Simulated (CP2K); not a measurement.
# CH5N (SMILES CN): AM1

What is the vertical electron affinity of CH5N at AM1? 

The results are computed with CP2K 2026.2.

**The experiment to reproduce.**

From NIST CCCBDB, for the gas: dipole moment 1.31 D.

The results are compared with them further down.

### 1 The molecule

CH5N has 7 atoms, charge 0, and is taken as a singlet. SMILES: `CN`. The coordinates come from a PBE0-D4/def2-TZVP relaxation.

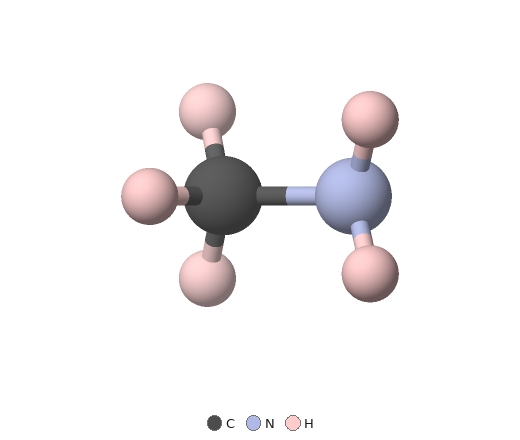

The structure, seen from a chosen angle (carbon dark grey, nitrogen light blue, hydrogen pink).

### 2 The energy at AM1

job.inp

```
&GLOBAL
  PROJECT_NAME job
  RUN_TYPE ENERGY
  PRINT_LEVEL MEDIUM
&END GLOBAL

&FORCE_EVAL
  METHOD QS
  &DFT
    CHARGE 0
    MULTIPLICITY 1
    &QS
      METHOD AM1
      EPS_DEFAULT 1.0E-10
      &SE
        &COULOMB
          CUTOFF [angstrom] 50
          RC_RANGE [angstrom] 0
        &END COULOMB
        &EXCHANGE
          CUTOFF [angstrom] 50
          RC_RANGE [angstrom] 0
        &END EXCHANGE
      &END SE
    &END QS
    &POISSON
      PERIODIC NONE
      POISSON_SOLVER ANALYTIC
    &END POISSON
    &SCF
      SCF_GUESS ATOMIC
      EPS_SCF 1.0E-06
      MAX_SCF 150
      ADDED_MOS 2
      &DIAGONALIZATION
        ALGORITHM STANDARD
      &END DIAGONALIZATION
      &MIXING
        METHOD DIRECT_P_MIXING
        ALPHA 0.4
      &END MIXING
    &END SCF
    &PRINT
      &MOMENTS
        PERIODIC F
        REFERENCE COM
        MAX_MOMENT 1
      &END MOMENTS
      &MO ON
        ENERGIES T
        OCCUPATION_NUMBERS T
        NDIGITS 6
        &EACH
          QS_SCF 0
        &END EACH
        ADD_LAST NUMERIC
      &END MO
      &HIRSHFELD OFF
      &END HIRSHFELD
    &END PRINT
  &END DFT
  &SUBSYS
    &CELL
      ABC [angstrom] 10.6 9.7 10.2
      PERIODIC NONE
    &END CELL
    &COORD
      UNIT bohr
      C     -0.8953522    -0.2615381    -0.5319579
      N      1.5148045     0.7386939     0.3221983
      H     -1.8602464    -1.5238751     0.8078579
      H     -0.6183184    -1.3052338    -2.2912929
      H     -2.1741299     1.3025882    -0.9552566
      H      2.7363234    -0.6814352     0.7058127
      H      1.2969190     1.7306112     1.9424495
    &END COORD
    &TOPOLOGY
      &CENTER_COORDINATES
      &END CENTER_COORDINATES
    &END TOPOLOGY
  &END SUBSYS
&END FORCE_EVAL
```

Command:

```bash
OMP_NUM_THREADS=1 cp2k.psmp job.inp > job.out
```

The program printed:

```text
CP2K| version string:                                       CP2K version 2026.2
[...]
 GLOBAL| Method name                                                        CP2K
[...]
 GLOBAL| Run type                                                         ENERGY
[...]
                             - Atoms:                                          7
[...]
                             - Spherical basis functions:                     13
[...]
 Number of electrons:                                                         14
[...]
     1 P_Mix/Diag. 0.40E+00    0.0     0.78409582       -10.6386345647 -1.06E+01
[...]
    17 DIIS/Diag.  0.92E-07    0.0     0.00000012       -14.8493384175 -1.39E-12
  *** SCF run converged in    17 steps ***
  Core-core repulsion energy [eV]:                            592.41153604052408
  Core Hamiltonian energy [eV]:                              -631.78409939615892
  Two-electron integral energy [eV]:                         -729.39696867562236
  Electronic energy [eV]:                                    -996.48258373397016
  Total energy [eV]:                                         -404.07104769344608
  Atomic reference energy [eV]:                               403.81308847751478
  Heat of formation [kcal/mol]:                                -5.94868130897559
[...]
 SE_DIPOLE| Moment [Debye]          0.62515587       0.94443225      -1.11446864
 SE_DIPOLE| Derivative [a.u.]       0.00000000       0.00000000       0.00000000
 ENERGY| Total FORCE_EVAL ( QS ) energy [hartree]            -14.849338417461244
[...]
```

Wall time 0.2 s (1 thread of Arm Neoverse V1, shared host).

### 3 The doublet anion, same level

gas.inp

```
&GLOBAL
  PROJECT gas
  RUN_TYPE ENERGY
  PRINT_LEVEL MEDIUM
&END GLOBAL

&FORCE_EVAL
  METHOD QUICKSTEP
  &DFT
    CHARGE -1
    MULTIPLICITY 2
    SPIN_POLARIZED T
    &QS
      METHOD AM1
      EPS_DEFAULT 1.0E-10
      &SE
        &COULOMB
          CUTOFF [angstrom] 50
          RC_RANGE [angstrom] 0
        &END COULOMB
        &EXCHANGE
          CUTOFF [angstrom] 50
          RC_RANGE [angstrom] 0
        &END EXCHANGE
      &END SE
    &END QS
    &POISSON
      PERIODIC NONE
      POISSON_SOLVER ANALYTIC
    &END POISSON
    &SCF
      SCF_GUESS ATOMIC
      EPS_SCF 1.0E-06
      MAX_SCF 150
      ADDED_MOS 2
      &DIAGONALIZATION
        ALGORITHM STANDARD
      &END DIAGONALIZATION
      &MIXING
        METHOD DIRECT_P_MIXING
        ALPHA 0.4
      &END MIXING
    &END SCF
    &PRINT
      &MOMENTS
        PERIODIC F
        REFERENCE COM
        MAX_MOMENT 1
      &END MOMENTS
      &MO ON
        ENERGIES T
        OCCUPATION_NUMBERS T
        NDIGITS 6
        &EACH
          QS_SCF 0
        &END EACH
        ADD_LAST NUMERIC
      &END MO
      &HIRSHFELD OFF
      &END HIRSHFELD
    &END PRINT
  &END DFT
  &SUBSYS
    &CELL
      ABC 10.6 9.7 10.2
      PERIODIC NONE
    &END CELL
    &COORD
      UNIT bohr
      C     -0.8953522    -0.2615381    -0.5319579
      N      1.5148045     0.7386939     0.3221983
      H     -1.8602464    -1.5238751     0.8078579
      H     -0.6183184    -1.3052338    -2.2912929
      H     -2.1741299     1.3025882    -0.9552566
      H      2.7363234    -0.6814352     0.7058127
      H      1.2969190     1.7306112     1.9424495
    &END COORD
    &TOPOLOGY
      &CENTER_COORDINATES
      &END CENTER_COORDINATES
    &END TOPOLOGY
  &END SUBSYS
&END FORCE_EVAL
```

Command:

```bash
OMP_NUM_THREADS=1 cp2k.psmp -i gas.inp > gas.out 2>&1
```

The program printed:

```text
CP2K| version string:                                       CP2K version 2026.2
[...]
 GLOBAL| Method name                                                        CP2K
[...]
 GLOBAL| Run type                                                         ENERGY
[...]
                             - Atoms:                                          7
[...]
                             - Spherical basis functions:                     13
[...]
 Number of electrons:                                                          8
[...]
     1 P_Mix/Diag. 0.40E+00    0.0     0.40689511       -10.7924679813 -1.08E+01
[...]
    26 DIIS/Diag.  0.12E-06    0.0     0.00000044       -14.7285828166 -4.17E-12
  *** SCF run converged in    26 steps ***
  Core-core repulsion energy [eV]:                            592.41153604052408
  Core Hamiltonian energy [eV]:                              -644.86452575674218
  Two-electron integral energy [eV]:                         -696.66426193659390
  Electronic energy [eV]:                                    -993.19665672503925
  Total energy [eV]:                                         -400.78512068451511
  Atomic reference energy [eV]:                               403.81308847751478
  Heat of formation [kcal/mol]:                                69.82660165626756
[...]
 SE_DIPOLE| Moment [Debye]          1.55401058       0.76529002       0.31654624
 SE_DIPOLE| Derivative [a.u.]       0.00000000       0.00000000       0.00000000
 ENERGY| Total FORCE_EVAL ( QS ) energy [hartree]            -14.728582816560804
[...]
```

It took 0.24 s on 1 thread of Arm Neoverse V1, shared host.

### 4 Outcome

Level: AM1.

| quantity | value |
| --- | --- |
| singlet CH5N: total energy | -14.84934 Eh |
| singlet CH5N: dipole moment | 1.59 D |
| singlet CH5N: HOMO energy | -9.91 eV |
| singlet CH5N: LUMO energy | 3.76 eV |
| singlet CH5N: HOMO–LUMO gap | 13.67 eV |
| singlet CH5N: heat of formation | -5.9 kcal/mol |
| doublet anion: total energy | -14.72858 Eh |
| doublet anion: HOMO energy (highest over α and β) | 2.80 eV |
| doublet anion: LUMO energy (lowest over α and β) | 11.16 eV |
| doublet anion: heat of formation | 69.8 kcal/mol |
| vertical electron affinity (to the doublet anion) | -3.286 eV |

**Reading.** The anion lies 3.29 eV (76 kcal/mol) above the neutral: the electron isn't bound at this level. The measured dipole moment is 1.31 D (NIST CCCBDB); the computed value is 0.28 D (21 %) too high. The HOMO (doublet anion) lies at positive energy, 2.80 eV: the electron is unbound at this level or held by a compact basis; values depend on the basis.
